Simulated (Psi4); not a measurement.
# C2H4O (oxirane) at HSE06/def2-SVPD

What is the vertical ionisation energy of C2H4O (oxirane) at HSE06/def2-SVPD? 

The results are computed with Psi4 1.11.

1 further run of the same task is left out (set aside as unsound or not needed). Runs told in other sessions of the task aren't counted.

**What was measured.**

NIST CCCBDB quotes, for the gas: dipole moment 1.89 D.

The results are compared with them further down.

### Step 1. The structure to begin with

The species is C2H4O (7 atoms), meant as a singlet with charge 0. SMILES: `C1CO1`. The coordinates come from a PBE0-D4/def2-TZVP relaxation.

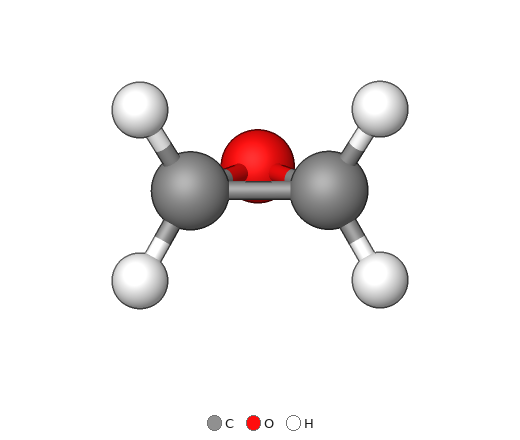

Viewed from a chosen angle; carbon grey, oxygen red, hydrogen white.

### Step 2. The energy at HSE06/def2-SVPD

File job.json:

```json
{
 "schema_name": "qcschema_input",
 "schema_version": 1,
 "molecule": {
  "schema_name": "qcschema_molecule",
  "schema_version": 2,
  "symbols": ["C", "C", "O", "H", "H", "H", "H"],
  "geometry": [-1.14233944, -0.51570626, -0.57390982, 1.22832198, 0.31029303, 0.56124866, -0.64231791, 2.07983257, -0.16308336, -1.17011842, -1.10492287, -2.54149267, -2.60479849, -1.32866644, 0.61775147, 1.50611172, 0.10355699, 2.5860902, 2.9407918, 0.32730056, -0.57315393],
  "molecular_charge": 0,
  "molecular_multiplicity": 1,
  "fix_symmetry": "c1"
 },
 "driver": "energy",
 "model": {
  "method": "hse06",
  "basis": "def2-SVPD"
 },
 "keywords": {
  "puream": true,
  "e_convergence": 1e-09,
  "d_convergence": 1e-08,
  "scf_type": "pk",
  "dft_radial_points": 99,
  "dft_spherical_points": 590,
  "scf_properties": ["WIBERG_LOWDIN_INDICES", "LOWDIN_CHARGES", "MULLIKEN_CHARGES"]
 }
}
```

Launch:

```bash
psi4 --qcschema job.json -n 1 --memory 1600MB
```

stdout (excerpt; [...] marks lines left out):

```text
[...]
  Running in c1 symmetry.
[...]
  Nuclear repulsion =   75.707398170660454
[...]
  Multiplicity = 1
[...]
  Nalpha       = 12
  Nbeta        = 12
[...]
    Number of basis functions: 95
[...]
   @RKS iter   1:  -153.36320906604465   -9.86428e-02   5.80050e-03 DIIS/ADIIS
[...]
   @RKS iter   9:  -153.52216762458664   -3.28271e-11   5.89123e-09 DIIS
[...]
    Orbital Energies [Eh]
    ---------------------
    Doubly Occupied:
       1A    -19.221687     2A    -10.275675     3A    -10.275353
       4A     -1.093656     5A     -0.676302     6A     -0.637079
       7A     -0.521321     8A     -0.491371     9A     -0.407373
      10A     -0.385103    11A     -0.321025    12A     -0.279315
[...]
  @RKS Final Energy:  -153.52216762458664
   => Energetics <=
    Nuclear Repulsion Energy =             75.7073981706604542
    One-Electron Energy =                -357.6797911879917251
    Two-Electron Energy =                 144.5551275096661072
    DFT Exchange-Correlation Energy =     -16.1049021169214761
    Empirical Dispersion Energy =           0.0000000000000000
    VV10 Nonlocal Energy =                  0.0000000000000000
    Total Energy =                       -153.5221676245866433
[...]
 Multipole Moments:
 ------------------------------------------------------------------------------------
     Multipole            Electronic (a.u.)      Nuclear  (a.u.)        Total (a.u.)
 ------------------------------------------------------------------------------------
 L = 1.  Multiply by 2.5417464519 to convert [e a0] to [Debye]
 Dipole X            :         -0.4931175            0.7182576            0.2251401
 Dipole Y            :          1.5701864           -2.2872290           -0.7170426
 Dipole Z            :         -0.1128679            0.1643550            0.0514871
 Magnitude           :                                                    0.7533187
[...]
  Mulliken Charges: (a.u.)
   Center  Symbol    Alpha    Beta     Spin     Total
       1     C     2.72206  2.72206  0.00000  0.55589
       2     C     2.72214  2.72214  0.00000  0.55573
       3     O     4.32325  4.32325  0.00000 -0.64650
       4     H     0.55824  0.55824  0.00000 -0.11647
       5     H     0.55810  0.55810  0.00000 -0.11621
       6     H     0.55811  0.55811  0.00000 -0.11622
       7     H     0.55811  0.55811  0.00000 -0.11622
   Total alpha = 12.00000, Total beta = 12.00000, Total charge = -0.00000
  Lowdin Charges: (a.u.)
[...]
```

The result, in JSON:

```text
{
 "driver": "energy",
 "model": {
  "method": "hse06",
  "basis": "def2-SVPD"
 },
 "success": true,
 "return_result": -153.52216762458664,
 "properties": {
  "calcinfo_nbasis": 95,
  "calcinfo_nmo": 95,
  "calcinfo_nalpha": 12,
  "calcinfo_nbeta": 12,
  "calcinfo_natom": 7,
  "nuclear_repulsion_energy": 75.70739817066045,
  "return_energy": -153.52216762458664,
  "scf_one_electron_energy": -357.6797911879917,
  "scf_two_electron_energy": 144.5551275096661,
  "scf_xc_energy": -16.104902116921476,
  "scf_dipole_moment": [0.22514014023038087, -0.7170425954944502, 0.051487105598587185],
  "scf_total_energy": -153.52216762458664,
  "scf_iterations": 9
 }
}
```

Wall time 54 s (1 thread of Intel Xeon Platinum 8259CL at 2.50GHz (Skylake/Cascade Lake), shared host); peak memory 0.81 GiB.

### Step 3. The doublet cation

File calc.inp:

```
memory 1600 MB

molecule {
  1 2
  C
  C 1 1.457967
  O 2 1.415509 1 59.00454
  H 1 1.086983 3 115.33863 2 -110.54524
  H 1 1.087037 4 115.62793 3 138.79592
  H 2 1.087055 3 115.34416 1 -110.54408
  H 2 1.087032 6 115.62227 3 138.79474
  symmetry c1
}

set basis def2-SVPD
set reference uks
set puream true
set e_convergence 1e-09
set d_convergence 1e-08
set scf_type pk
set dft_radial_points 99
set dft_spherical_points 590
set maxiter 100

energy_value, wavefunction = energy("hse06", return_wfn=True)
oeprop(wavefunction, "LOWDIN_CHARGES", "QUADRUPOLE", "MAYER_INDICES", title="HSE06")
print_variables()
```

Launch:

```bash
psi4 -i calc.inp -o calc.out -n 1
```

calc.out (excerpt; [...] marks lines left out):

```text
[...]
  Running in c1 symmetry.
[...]
  Nuclear repulsion =   75.707401054971911
[...]
  Multiplicity = 2
[...]
  Nalpha       = 12
  Nbeta        = 11
[...]
    Number of basis functions: 95
[...]
   @UKS iter   1:  -153.05767115804912    2.06895e-01   4.19449e-03 DIIS/ADIIS
[...]
   @UKS iter  12:  -153.13261410759330    1.82752e-11   4.95311e-09 DIIS
[...]
   @S^2 Observed:                7.542961089E-01
[...]
  @UKS Final Energy:  -153.13261410759330
   => Energetics <=
    Nuclear Repulsion Energy =             75.7074010549719105
    One-Electron Energy =                -350.0087712431978275
    Two-Electron Energy =                 136.9891740146875918
    DFT Exchange-Correlation Energy =     -15.8204179340549640
    Empirical Dispersion Energy =           0.0000000000000000
    VV10 Nonlocal Energy =                  0.0000000000000000
    Total Energy =                       -153.1326141075932981
  UHF NO Occupations:
  HONO-2 :   10  A 1.9993240
  HONO-1 :   11  A 1.9992463
[...]
 Multipole Moments:
 ------------------------------------------------------------------------------------
     Multipole            Electronic (a.u.)      Nuclear  (a.u.)        Total (a.u.)
 ------------------------------------------------------------------------------------
 L = 1.  Multiply by 2.5417464519 to convert [e a0] to [Debye]
 Dipole X            :          0.0000020            0.0000445            0.0000465
 Dipole Y            :         -1.6626666            2.4029817            0.7403151
 Dipole Z            :          0.0000387            0.0000233            0.0000620
 Magnitude           :                                                    0.7403151
 L = 2.  Multiply by 1.3450342976 to convert [e a0^2] to [Debye ang]
 Quadrupole XX       :        -21.5589309           12.0891842           -9.4697467
 Quadrupole XY       :         -0.0004913            0.0006443            0.0001530
[...]
```

Wall time 84 s (1 thread of Intel Xeon Platinum 8259CL at 2.50GHz (Skylake/Cascade Lake), shared host); peak memory 0.81 GiB.

### Step 4. What came out

At HSE06/def2-SVPD:

```
                                          quantity          value
                       singlet C2H4O: total energy  -153.52217 Eh
                      singlet C2H4O: dipole moment         1.91 D
                        singlet C2H4O: HOMO energy       -7.60 eV
                        singlet C2H4O: LUMO energy        0.64 eV
                      singlet C2H4O: HOMO–LUMO gap        8.24 eV
                      doublet cation: total energy  -153.13261 Eh
doublet cation: HOMO energy (highest over α and β)      -16.91 eV
 doublet cation: LUMO energy (lowest over α and β)      -13.57 eV
                              doublet cation: ⟨S²⟩          0.754
vertical ionisation energy (to the doublet cation)      10.600 eV
```

Removing an electron at fixed nuclei costs 10.60 eV (244 kcal/mol). −ε(HOMO) before ionisation, 7.60 eV, is 3.00 eV below this ionisation energy. Mulliken charges (singlet C2H4O) run from -0.65 on O3 to +0.56 on C1; in a basis this large or diffuse they mean little. At HSE06/def2-SVPD: The measured dipole moment is 1.89 D (NIST CCCBDB); the computed value is 0.02 D (1.3 %) too high.
